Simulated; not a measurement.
# Si₂ (singlet): RKS PBE0, RPA-PBE over a scan of the distance Si1–Si2, cc-pVDZ

How well do these functionals follow the top wave-function level for Si₂ (singlet) over a scan of the distance Si1–Si2?

Computed with an electronic-structure code, Gaussian basis. Level: cc-pVDZ, all electrons in the functionals, frozen cores in the correlation of double hybrids and RPA.

The runs, in order: RKS PBE0, RPA-PBE, at 1.788 Å; 2.021 Å; 2.286 Å; 2.505 Å; 2.800 Å; 3.220 Å; 3.720 Å; 4.167 Å; 5.036 Å; 6.323 Å; 7.661 Å.

25 further runs of the same task are left out: 1 for a known fault of the program, 16 that didn't finish, 8 set aside as unsound or not needed.

## 1. The system

The geometry derives from a PBE0/def2-TZVP stationary point (not a proven minimum). One bond is set to the value named and the two fragments are kept rigid.

2 atoms, charge 0, spin multiplicity 1.

Atoms are counted from 1 here; the program's logs count them from 0.

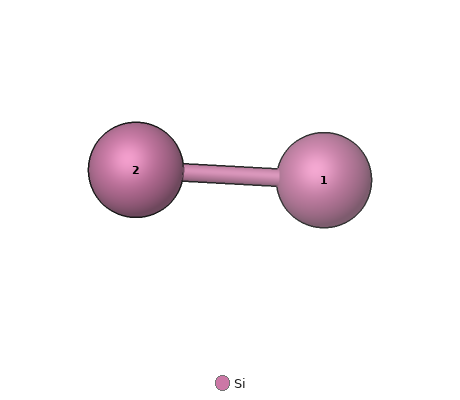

The structure; silicon pink; atoms are numbered from 1 in the order of the file.

No dispersion term is added.

The geometry shown and the zero of energy belong to the point 2.021 Å. The yardstick, RCCSDTQ, and other wave-function levels (R restricted, U unrestricted, valence and pair active spaces) come from earlier runs.

## 2. RKS PBE0, 1.788 Å

Input file in.yaml:

```yaml
crystal:
  periodic: [false, false, false]
  atoms:
    - {symbol: Si, position_ang: [0.000000, 0.000000, 0.000000]}
    - {symbol: Si, position_ang: [0.000000, 0.000000, 1.788000]}
basis:
  gaussian: {orbitals: cc-pVDZ}
hamiltonian: {xc: {name: PBE0}}
```

Launch:

```sh
> dft run in.yaml --threads 1 --pin off --events-out ev --progress --plain --max-ram 2393MiB
```

The program printed:

```text
Functional definition: PBE0
  name "PBE0"
  cite "Adamo & Barone, J. Chem. Phys. 110, 6158 (1999) doi:10.1063/1.478522"
  cite "Perdew, Burke & Ernzerhof, Phys. Rev. Lett. 77, 3865 (1996) doi:10.1103/PhysRevLett.77.3865"
  parent pbe
  parameter a = 0.25
  parameter kappa = 0.804
  parameter beta = 0.06672455060314922
  exchange = (1 - a)*pbe_x(kappa = kappa, mu = beta*pi^2/3) + a*exact_x
  correlation = pbe_c(beta = beta)
370 factors; integrals over basis functions are off by at most 1.2e-3 eV
mean field evaluation 1: about -15741.1652 eV, gradient 1.6e1 eV
mean field evaluation 2: about -15741.3845 eV, gradient 1.5e1 eV
mean field evaluation 4: about -15742.4288 eV, gradient 2.1e-1 eV
mean field evaluation 8: about -15742.4309 eV, gradient 2.6e-3 eV
mean field evaluation 16: about -15741.5391 eV, gradient 6.3e0 eV
mean field -15742.43089515 eV, -578.5236647939 hartree, gradient 1.4e-5 eV, S^2 0.000000; 1 other end points of the search recorded, 0 dependent functions left out
reference -15742.43091213 eV, -578.5236654178 hartree; 14, 14 occupied and 22, 22 virtual orbitals, 370 factors
Total energy: -15742.43091213 eV, -578.5236654178 hartree
```

Wall time 0.54 s (1 thread of Arm Neoverse V1, shared host).

## 3. RKS PBE0, 2.021 Å

Input file in.yaml:

```yaml
crystal:
  periodic: [false, false, false]
  atoms:
    - {symbol: Si, position_ang: [0.000000, 0.000000, 0.000000]}
    - {symbol: Si, position_ang: [0.000000, 0.000000, 2.021000]}
basis:
  gaussian: {orbitals: cc-pVDZ}
hamiltonian: {xc: {name: PBE0}}
```

Same command.

The program printed, cut to the lines that bear on the results:

```text
Functional definition: PBE0
  name "PBE0"
  cite "Adamo & Barone, J. Chem. Phys. 110, 6158 (1999) doi:10.1063/1.478522"
  cite "Perdew, Burke & Ernzerhof, Phys. Rev. Lett. 77, 3865 (1996) doi:10.1103/PhysRevLett.77.3865"
  parent pbe
[...]
370 factors; integrals over basis functions are off by at most 1.0e-3 eV
[...]
mean field -15743.58775080 eV, -578.5661784550 hartree, gradient 7.3e-6 eV, S^2 0.000000; 8 other end points of the search recorded, 0 dependent functions left out
reference -15743.58776778 eV, -578.5661790789 hartree; 14, 14 occupied and 22, 22 virtual orbitals, 370 factors
Total energy: -15743.58776778 eV, -578.5661790789 hartree
```

It took 1.7 s on 1 thread of Arm Neoverse V1, shared host.

## 4. RKS PBE0, 2.286 Å

Input file in.yaml:

```yaml
crystal:
  periodic: [false, false, false]
  atoms:
    - {symbol: Si, position_ang: [0.000000, 0.000000, 0.000000]}
    - {symbol: Si, position_ang: [0.000000, 0.000000, 2.286080]}
basis:
  gaussian: {orbitals: cc-pVDZ}
hamiltonian: {xc: {name: PBE0}}
```

Launched as before.

The program printed:

```text
Functional definition: PBE0
  name "PBE0"
  cite "Adamo & Barone, J. Chem. Phys. 110, 6158 (1999) doi:10.1063/1.478522"
  cite "Perdew, Burke & Ernzerhof, Phys. Rev. Lett. 77, 3865 (1996) doi:10.1103/PhysRevLett.77.3865"
  parent pbe
  parameter a = 0.25
  parameter kappa = 0.804
  parameter beta = 0.06672455060314922
  exchange = (1 - a)*pbe_x(kappa = kappa, mu = beta*pi^2/3) + a*exact_x
  correlation = pbe_c(beta = beta)
370 factors; integrals over basis functions are off by at most 9.7e-4 eV
mean field evaluation 1: about -15743.8458 eV, gradient 5.0e0 eV
mean field evaluation 2: about -15743.9420 eV, gradient 2.4e0 eV
mean field evaluation 4: about -15743.9695 eV, gradient 2.9e-1 eV
mean field evaluation 8: about -15743.9685 eV, gradient 2.3e-3 eV
mean field evaluation 16: about -15743.9685 eV, gradient 4.2e-2 eV
mean field -15743.96853390 eV, -578.5801719757 hartree, gradient 3.7e-6 eV, S^2 0.000000; 2 other end points of the search recorded, 0 dependent functions left out
reference -15743.96855123 eV, -578.5801726125 hartree; 14, 14 occupied and 22, 22 virtual orbitals, 370 factors
Total energy: -15743.96855123 eV, -578.5801726125 hartree
```

Wall time 0.72 s (1 thread of Arm Neoverse V1, shared host).

From 2.021 Å: -0.381 eV.

## 5. RKS PBE0, 2.505 Å

Input file in.yaml:

```yaml
crystal:
  periodic: [false, false, false]
  atoms:
    - {symbol: Si, position_ang: [0.000000, 0.000000, 0.000000]}
    - {symbol: Si, position_ang: [0.000000, 0.000000, 2.505000]}
basis:
  gaussian: {orbitals: cc-pVDZ}
hamiltonian: {xc: {name: PBE0}}
```

Launched as before.

The program printed:

```text
Functional definition: PBE0
  name "PBE0"
  cite "Adamo & Barone, J. Chem. Phys. 110, 6158 (1999) doi:10.1063/1.478522"
  cite "Perdew, Burke & Ernzerhof, Phys. Rev. Lett. 77, 3865 (1996) doi:10.1103/PhysRevLett.77.3865"
  parent pbe
  parameter a = 0.25
  parameter kappa = 0.804
  parameter beta = 0.06672455060314922
  exchange = (1 - a)*pbe_x(kappa = kappa, mu = beta*pi^2/3) + a*exact_x
  correlation = pbe_c(beta = beta)
370 factors; integrals over basis functions are off by at most 1.3e-3 eV
mean field evaluation 1: about -15743.6824 eV, gradient 4.1e0 eV
mean field evaluation 2: about -15743.7524 eV, gradient 2.0e0 eV
mean field evaluation 4: about -15743.7705 eV, gradient 2.7e-1 eV
mean field evaluation 8: about -15743.7708 eV, gradient 2.1e-3 eV
mean field evaluation 16: about -15743.7708 eV, gradient 3.8e-2 eV
mean field -15743.77077016 eV, -578.5729042922 hartree, gradient 3.7e-6 eV, S^2 0.000000; 3 other end points of the search recorded, 0 dependent functions left out
reference -15743.77078764 eV, -578.5729049347 hartree; 14, 14 occupied and 22, 22 virtual orbitals, 370 factors
Total energy: -15743.77078764 eV, -578.5729049347 hartree
```

Wall time 0.69 s (1 thread of Arm Neoverse V1, shared host).

From 2.021 Å: -0.183 eV.

## 6. RKS PBE0, 2.800 Å

Input file in.yaml:

```yaml
crystal:
  periodic: [false, false, false]
  atoms:
    - {symbol: Si, position_ang: [0.000000, 0.000000, 0.000000]}
    - {symbol: Si, position_ang: [0.000000, 0.000000, 2.800000]}
basis:
  gaussian: {orbitals: cc-pVDZ}
hamiltonian: {xc: {name: PBE0}}
```

Launched as before.

The program printed:

```text
Functional definition: PBE0
  name "PBE0"
  cite "Adamo & Barone, J. Chem. Phys. 110, 6158 (1999) doi:10.1063/1.478522"
  cite "Perdew, Burke & Ernzerhof, Phys. Rev. Lett. 77, 3865 (1996) doi:10.1103/PhysRevLett.77.3865"
  parent pbe
  parameter a = 0.25
  parameter kappa = 0.804
  parameter beta = 0.06672455060314922
  exchange = (1 - a)*pbe_x(kappa = kappa, mu = beta*pi^2/3) + a*exact_x
  correlation = pbe_c(beta = beta)
370 factors; integrals over basis functions are off by at most 1.3e-3 eV
mean field evaluation 1: about -15743.0253 eV, gradient 3.3e0 eV
mean field evaluation 2: about -15743.0748 eV, gradient 1.5e0 eV
mean field evaluation 4: about -15743.0862 eV, gradient 2.3e-1 eV
mean field evaluation 8: about -15743.0854 eV, gradient 2.0e-3 eV
mean field evaluation 16: about -15743.0853 eV, gradient 3.5e-2 eV
mean field -15743.08535340 eV, -578.5477156908 hartree, gradient 3.7e-6 eV, S^2 0.000000; 3 other end points of the search recorded, 0 dependent functions left out
reference -15743.08537113 eV, -578.5477163426 hartree; 14, 14 occupied and 22, 22 virtual orbitals, 370 factors
Total energy: -15743.08537113 eV, -578.5477163426 hartree
```

It took 0.69 s on 1 thread of Arm Neoverse V1, shared host.

From 2.021 Å: +0.502 eV.

## 7. RKS PBE0, 3.220 Å

Input file in.yaml:

```yaml
crystal:
  periodic: [false, false, false]
  atoms:
    - {symbol: Si, position_ang: [0.000000, 0.000000, 0.000000]}
    - {symbol: Si, position_ang: [0.000000, 0.000000, 3.220000]}
basis:
  gaussian: {orbitals: cc-pVDZ}
hamiltonian: {xc: {name: PBE0}}
```

Same command.

The program printed:

```text
Functional definition: PBE0
  name "PBE0"
  cite "Adamo & Barone, J. Chem. Phys. 110, 6158 (1999) doi:10.1063/1.478522"
  cite "Perdew, Burke & Ernzerhof, Phys. Rev. Lett. 77, 3865 (1996) doi:10.1103/PhysRevLett.77.3865"
  parent pbe
  parameter a = 0.25
  parameter kappa = 0.804
  parameter beta = 0.06672455060314922
  exchange = (1 - a)*pbe_x(kappa = kappa, mu = beta*pi^2/3) + a*exact_x
  correlation = pbe_c(beta = beta)
370 factors; integrals over basis functions are off by at most 1.1e-3 eV
mean field evaluation 1: about -15741.9014 eV, gradient 2.7e0 eV
mean field evaluation 2: about -15741.9367 eV, gradient 1.2e0 eV
mean field evaluation 4: about -15741.9439 eV, gradient 1.9e-1 eV
mean field evaluation 8: about -15741.9441 eV, gradient 4.9e-4 eV
mean field evaluation 16: about -15741.9441 eV, gradient 1.0e-5 eV
mean field -15741.94413529 eV, -578.5057766988 hartree, gradient 3.9e-6 eV, S^2 0.000000; 1 other end points of the search recorded, 0 dependent functions left out
reference -15741.94415355 eV, -578.5057773699 hartree; 14, 14 occupied and 22, 22 virtual orbitals, 370 factors
Total energy: -15741.94415355 eV, -578.5057773699 hartree
```

Wall time 0.6 s (1 thread of Arm Neoverse V1, shared host).

From 2.021 Å: +1.644 eV.

## 8. RKS PBE0, 3.720 Å

Input file in.yaml:

```yaml
crystal:
  periodic: [false, false, false]
  atoms:
    - {symbol: Si, position_ang: [0.000000, 0.000000, 0.000000]}
    - {symbol: Si, position_ang: [0.000000, 0.000000, 3.720000]}
basis:
  gaussian: {orbitals: cc-pVDZ}
hamiltonian: {xc: {name: PBE0}}
```

Same command.

The program printed:

```text
Functional definition: PBE0
  name "PBE0"
  cite "Adamo & Barone, J. Chem. Phys. 110, 6158 (1999) doi:10.1063/1.478522"
  cite "Perdew, Burke & Ernzerhof, Phys. Rev. Lett. 77, 3865 (1996) doi:10.1103/PhysRevLett.77.3865"
  parent pbe
  parameter a = 0.25
  parameter kappa = 0.804
  parameter beta = 0.06672455060314922
  exchange = (1 - a)*pbe_x(kappa = kappa, mu = beta*pi^2/3) + a*exact_x
  correlation = pbe_c(beta = beta)
372 factors; integrals over basis functions are off by at most 4.5e-4 eV
mean field evaluation 1: about -15740.7472 eV, gradient 2.3e0 eV
mean field evaluation 2: about -15740.7755 eV, gradient 1.1e0 eV
mean field evaluation 4: about -15740.7807 eV, gradient 1.7e-1 eV
mean field evaluation 8: about -15740.7809 eV, gradient 1.3e-4 eV
mean field evaluation 16: about -15740.7809 eV, gradient 1.2e-5 eV
mean field -15740.78091080 eV, -578.4630289872 hartree, gradient 7.8e-6 eV, S^2 0.000000; 3 other end points of the search recorded, 0 dependent functions left out
reference -15740.78093016 eV, -578.4630296990 hartree; 14, 14 occupied and 22, 22 virtual orbitals, 372 factors
Total energy: -15740.78093016 eV, -578.4630296990 hartree
```

It took 0.72 s on 1 thread of Arm Neoverse V1, shared host.

From 2.021 Å: +2.807 eV.

## 9. RKS PBE0, 4.167 Å

Input file in.yaml:

```yaml
crystal:
  periodic: [false, false, false]
  atoms:
    - {symbol: Si, position_ang: [0.000000, 0.000000, 0.000000]}
    - {symbol: Si, position_ang: [0.000000, 0.000000, 4.167000]}
basis:
  gaussian: {orbitals: cc-pVDZ}
hamiltonian: {xc: {name: PBE0}}
```

Same command.

The program printed, cut to the lines that bear on the results:

```text
Functional definition: PBE0
  name "PBE0"
  cite "Adamo & Barone, J. Chem. Phys. 110, 6158 (1999) doi:10.1063/1.478522"
  cite "Perdew, Burke & Ernzerhof, Phys. Rev. Lett. 77, 3865 (1996) doi:10.1103/PhysRevLett.77.3865"
  parent pbe
[...]
370 factors; integrals over basis functions are off by at most 2.2e-4 eV
[...]
mean field -15740.00419955 eV, -578.4344853753 hartree, gradient 8.6e-6 eV, S^2 0.000000; 7 other end points of the search recorded, 0 dependent functions left out
reference -15740.00421976 eV, -578.4344861183 hartree; 14, 14 occupied and 22, 22 virtual orbitals, 370 factors
Total energy: -15740.00421976 eV, -578.4344861183 hartree
```

It took 1.3 s on 1 thread of Arm Neoverse V1, shared host.

From 2.021 Å: +3.584 eV.

## 10. RKS PBE0, 5.036 Å

Input file in.yaml:

```yaml
crystal:
  periodic: [false, false, false]
  atoms:
    - {symbol: Si, position_ang: [0.000000, 0.000000, 0.000000]}
    - {symbol: Si, position_ang: [0.000000, 0.000000, 5.036000]}
basis:
  gaussian: {orbitals: cc-pVDZ}
hamiltonian: {xc: {name: PBE0}}
```

Same command.

The program printed, cut to the lines that bear on the results:

```text
Functional definition: PBE0
  name "PBE0"
  cite "Adamo & Barone, J. Chem. Phys. 110, 6158 (1999) doi:10.1063/1.478522"
  cite "Perdew, Burke & Ernzerhof, Phys. Rev. Lett. 77, 3865 (1996) doi:10.1103/PhysRevLett.77.3865"
  parent pbe
[...]
372 factors; integrals over basis functions are off by at most 3.2e-4 eV
[...]
mean field -15739.13902980 eV, -578.4026909735 hartree, gradient 1.9e-6 eV, S^2 0.000000; 25 other end points of the search recorded, 0 dependent functions left out
reference -15739.13905135 eV, -578.4026917654 hartree; 14, 14 occupied and 22, 22 virtual orbitals, 372 factors
Total energy: -15739.13905135 eV, -578.4026917654 hartree
```

Run time: 7 s. Hardware: 1 thread of Arm Neoverse V1, shared host.

From 2.021 Å: +4.449 eV.

## 11. RKS PBE0, 6.323 Å

Input file in.yaml:

```yaml
crystal:
  periodic: [false, false, false]
  atoms:
    - {symbol: Si, position_ang: [0.000000, 0.000000, 0.000000]}
    - {symbol: Si, position_ang: [0.000000, 0.000000, 6.323000]}
basis:
  gaussian: {orbitals: cc-pVDZ}
hamiltonian: {xc: {name: PBE0}}
```

The command is unchanged.

The program printed, cut to the lines that bear on the results:

```text
Functional definition: PBE0
  name "PBE0"
  cite "Adamo & Barone, J. Chem. Phys. 110, 6158 (1999) doi:10.1063/1.478522"
  cite "Perdew, Burke & Ernzerhof, Phys. Rev. Lett. 77, 3865 (1996) doi:10.1103/PhysRevLett.77.3865"
  parent pbe
[...]
370 factors; integrals over basis functions are off by at most 1.7e-4 eV
[...]
mean field -15738.95657736 eV, -578.3959859701 hartree, gradient 3.4e-6 eV, S^2 0.000000; 24 other end points of the search recorded, 0 dependent functions left out
reference -15738.95660276 eV, -578.3959869035 hartree; 14, 14 occupied and 22, 22 virtual orbitals, 370 factors
Total energy: -15738.95660276 eV, -578.3959869035 hartree
```

It took 8 s on 1 thread of Arm Neoverse V1, shared host.

From 2.021 Å: +4.631 eV.

## 12. RKS PBE0, 7.661 Å

Input file in.yaml:

```yaml
crystal:
  periodic: [false, false, false]
  atoms:
    - {symbol: Si, position_ang: [0.000000, 0.000000, 0.000000]}
    - {symbol: Si, position_ang: [0.000000, 0.000000, 7.661000]}
basis:
  gaussian: {orbitals: cc-pVDZ}
hamiltonian: {xc: {name: PBE0}}
```

Launched as before.

The program printed, cut to the lines that bear on the results:

```text
Functional definition: PBE0
  name "PBE0"
  cite "Adamo & Barone, J. Chem. Phys. 110, 6158 (1999) doi:10.1063/1.478522"
  cite "Perdew, Burke & Ernzerhof, Phys. Rev. Lett. 77, 3865 (1996) doi:10.1103/PhysRevLett.77.3865"
  parent pbe
[...]
370 factors; integrals over basis functions are off by at most 9.6e-5 eV
[...]
mean field -15738.93695745 eV, -578.3952649518 hartree, gradient 3.2e-6 eV, S^2 0.000000; 10 other end points of the search recorded, 0 dependent functions left out
reference -15738.93698430 eV, -578.3952659385 hartree; 14, 14 occupied and 22, 22 virtual orbitals, 370 factors
Total energy: -15738.93698430 eV, -578.3952659385 hartree
```

It took 7.5 s on 1 thread of Arm Neoverse V1, shared host.

From 2.021 Å: +4.651 eV.

## 13. RPA-PBE, 1.788 Å

Input file in.yaml:

```yaml
crystal:
  periodic: [false, false, false]
  atoms:
    - {symbol: Si, position_ang: [0.000000, 0.000000, 0.000000]}
    - {symbol: Si, position_ang: [0.000000, 0.000000, 1.788000]}
basis:
  gaussian: {orbitals: cc-pVDZ}
magnetization: {spin_polarized: true, initial_magnetization: 0}
hamiltonian: {xc: {name: PBE}}
correlation: {method: rpa, electrons: outside_noble_gas}
```

Same command.

The program printed, cut to the lines that bear on the results:

```text
Functional definition: PBE
  name "PBE"
  cite "Perdew, Burke & Ernzerhof, Phys. Rev. Lett. 77, 3865 (1996) doi:10.1103/PhysRevLett.77.3865"
  parent pbe
[...]
370 factors; integrals over basis functions are off by at most 1.2e-3 eV
[...]
mean field -15741.41398559 eV, -578.4862940567 hartree, gradient 2.1e-6 eV, S^2 0.647589; 18 other end points of the search recorded, 0 dependent functions left out
10 core orbitals not correlated: weight in the atoms' cores, before any rotation towards them, 1.000 or more for the frozen orbitals, at most 0.000 for the correlated occupied ones
reference -15718.29405103 eV, -577.6366521330 hartree; 4, 4 occupied and 22, 22 virtual orbitals, 370 factors
Total energy: -15726.05223408 eV, -577.9217601013 hartree
```

Run time: 6.5 s. Hardware: 1 thread of Arm Neoverse V1, shared host.

From the report: ⟨S²⟩ of the determinant 0.648 (pure singlet: 0.00). The determinant is far from a pure spin state, so its energy mixes those of several spin states (harmless only where they are near-degenerate, as at dissociation).

## 14. RPA-PBE, 2.021 Å

Edit in.yaml of step 13 so:

```diff
@@ -4,3 +4,3 @@
     - {symbol: Si, position_ang: [0.000000, 0.000000, 0.000000]}
-    - {symbol: Si, position_ang: [0.000000, 0.000000, 1.788000]}
+    - {symbol: Si, position_ang: [0.000000, 0.000000, 2.021000]}
 basis:
```

Same command.

The program printed, cut to the lines that bear on the results:

```text
Functional definition: PBE
  name "PBE"
  cite "Perdew, Burke & Ernzerhof, Phys. Rev. Lett. 77, 3865 (1996) doi:10.1103/PhysRevLett.77.3865"
  parent pbe
[...]
370 factors; integrals over basis functions are off by at most 1.0e-3 eV
[...]
mean field -15743.05059645 eV, -578.5464383967 hartree, gradient 1.2e-6 eV, S^2 1.011934; 20 other end points of the search recorded, 0 dependent functions left out
10 core orbitals not correlated: weight in the atoms' cores, before any rotation towards them, 1.000 or more for the frozen orbitals, at most 0.000 for the correlated occupied ones
reference -15720.39576565 eV, -577.7138887206 hartree; 4, 4 occupied and 22, 22 virtual orbitals, 370 factors
Total energy: -15727.88023474 eV, -577.9889378867 hartree
```

It took 12 s on 1 thread of Arm Neoverse V1, shared host.

From the report: ⟨S²⟩ of the determinant 1.012 (pure singlet: 0.00). The determinant is far from a pure spin state, so its energy mixes those of several spin states (harmless only where they are near-degenerate, as at dissociation).

## 15. RPA-PBE, 2.286 Å

Edit in.yaml of step 14 so:

```diff
@@ -4,3 +4,3 @@
     - {symbol: Si, position_ang: [0.000000, 0.000000, 0.000000]}
-    - {symbol: Si, position_ang: [0.000000, 0.000000, 2.021000]}
+    - {symbol: Si, position_ang: [0.000000, 0.000000, 2.286080]}
 basis:
```

Same command.

The program printed, cut to the lines that bear on the results:

```text
Functional definition: PBE
  name "PBE"
  cite "Perdew, Burke & Ernzerhof, Phys. Rev. Lett. 77, 3865 (1996) doi:10.1103/PhysRevLett.77.3865"
  parent pbe
[...]
370 factors; integrals over basis functions are off by at most 9.7e-4 eV
[...]
mean field -15743.33049773 eV, -578.5567245790 hartree, gradient 1.7e-9 eV, S^2 1.006242; 21 other end points of the search recorded, 0 dependent functions left out
10 core orbitals not correlated: weight in the atoms' cores, before any rotation towards them, 1.000 or more for the frozen orbitals, at most 0.000 for the correlated occupied ones
reference -15720.92397238 eV, -577.7332999599 hartree; 4, 4 occupied and 22, 22 virtual orbitals, 370 factors
Total energy: -15728.34298949 eV, -578.0059438098 hartree
```

Wall time 15 s (1 thread of Arm Neoverse V1, shared host).

From the report: ⟨S²⟩ of the determinant 1.006 (pure singlet: 0.00). The determinant is far from a pure spin state, so its energy mixes those of several spin states (harmless only where they are near-degenerate, as at dissociation).

From 2.021 Å: -0.463 eV.

## 16. RPA-PBE, 2.505 Å

Edit in.yaml of step 15 so:

```diff
@@ -4,3 +4,3 @@
     - {symbol: Si, position_ang: [0.000000, 0.000000, 0.000000]}
-    - {symbol: Si, position_ang: [0.000000, 0.000000, 2.286080]}
+    - {symbol: Si, position_ang: [0.000000, 0.000000, 2.505000]}
 basis:
```

Launched as before.

The program printed, cut to the lines that bear on the results:

```text
Functional definition: PBE
  name "PBE"
  cite "Perdew, Burke & Ernzerhof, Phys. Rev. Lett. 77, 3865 (1996) doi:10.1103/PhysRevLett.77.3865"
  parent pbe
[...]
370 factors; integrals over basis functions are off by at most 1.3e-3 eV
[...]
mean field -15743.17288175 eV, -578.5509322984 hartree, gradient 1.2e-6 eV, S^2 1.006263; 21 other end points of the search recorded, 0 dependent functions left out
10 core orbitals not correlated: weight in the atoms' cores, before any rotation towards them, 1.000 or more for the frozen orbitals, at most 0.000 for the correlated occupied ones
reference -15720.50106960 eV, -577.7177585696 hartree; 4, 4 occupied and 22, 22 virtual orbitals, 370 factors
Total energy: -15728.18953617 eV, -578.0003045046 hartree
```

It took 10 s on 1 thread of Arm Neoverse V1, shared host.

From the report: ⟨S²⟩ of the determinant 1.006 (pure singlet: 0.00). The determinant is far from a pure spin state, so its energy mixes those of several spin states (harmless only where they are near-degenerate, as at dissociation).

From 2.021 Å: -0.309 eV.

[end of part 1 of 2]
